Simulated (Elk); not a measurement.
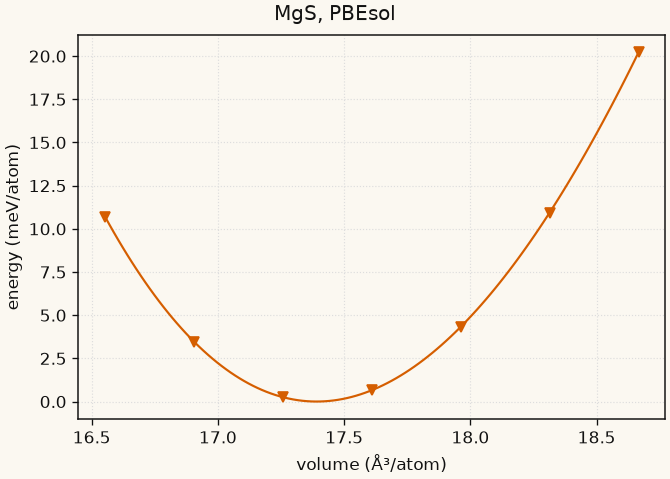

The figure shows the energy against volume for MgS, space group Fm-3m (No. 225).

The given structure:
```
S Mg
1.0
     0.00000    2.60165    2.60165
     2.60165    0.00000    2.60165
     2.60165    2.60165    0.00000
S Mg
1 1
Direct
  0.50000 0.50000 0.50000
  0.00000 0.00000 0.00000
```

Method: all-electron LAPW DFT, no spin polarisation; energies at scaled volumes of the given cell, shape and fractions fixed, counted from the fit's minimum, third-order Birch-Murnaghan fit (Elk 11.2.3 (patched build)). Level: PBEsol.

- k mesh: 9×9×9
- occupations: Fermi–Dirac
- smearing width: 0.05 eV
- potentials: APW+lo converged
- program settings: rgkmax 10

> How stiff is the solid, and where is its volume at rest?

A third-order Birch–Murnaghan fit gives V0 = 17.39 Å³/atom, B0 = 78.1 GPa and B′ = 4.1.

Time and hardware: the PBEsol single point behind this (2 atoms in its input) took 4.2 min of wall time on 2 threads of Arm Neoverse V2. Launch command: `OMP_NUM_THREADS=2 elk`. The host was shared, so the time is rough.
